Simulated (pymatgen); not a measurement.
# X-ray and neutron powder patterns of Sr₃BiN

Sr₃BiN in the cubic space group Pm3̄m, a = 5.235 Å (computed by DFT). The two patterns below are simulations from the same structure, for Cu Kα radiation (1.5418 Å) and neutrons of 2.52 Å (without magnetic scattering). The axis Q = 4π sin θ/λ doesn’t depend on the wavelength, so lines of the same planes stand at the same place.

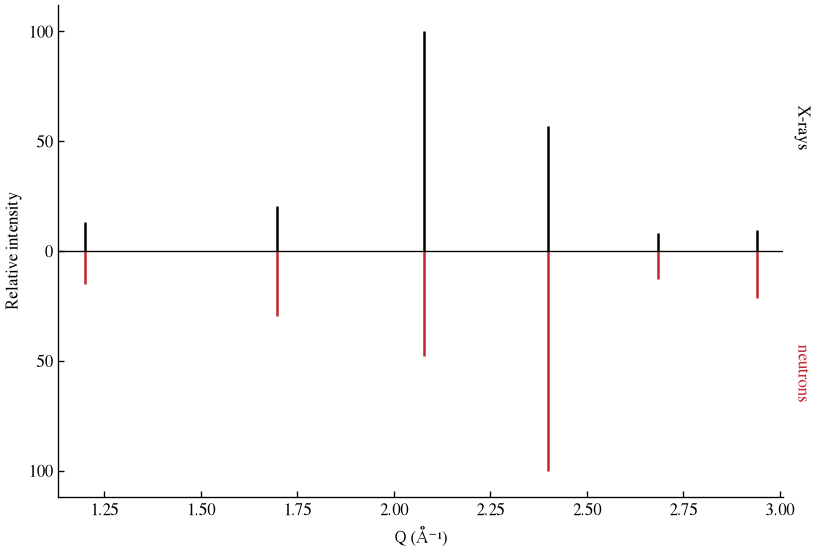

In the range that both cover, (111) (d = 3.022 Å) is the strongest line with X-rays and (200) (d = 2.618 Å) with neutrons. (200) goes from 57 % with X-rays to 100 % with neutrons. (111) goes from 100 % with X-rays to 48 % with neutrons. X-rays scatter from electrons, so Bi with 83 of them outweighs N with 7, and the atoms' scattering falls off towards high Q. Neutrons scatter from nuclei, without such a fall-off, and with scattering lengths that have nothing to do with the number of electrons: 8.5 fm for Bi, 7.0 fm for Sr and 9.4 fm for N. The X-ray pattern was computed with B factors of 0.3 to 0.5 Å², the neutron pattern with B factors of 0.4 to 1.1 Å². Both patterns are scaled to their strongest line in the range shown; lines under about 2 % are missing. The structure is taken as given: this run doesn't tell whether it is the form that the compound takes at room conditions.

What the underlying runs cost (pymatgen, Sr3BiN), all on 1 thread of Arm Neoverse N1, shared host:

| run | wall time |
| --- | --- |
| X-ray powder pattern | 2.6 s |
| neutron powder pattern | 2.4 s |
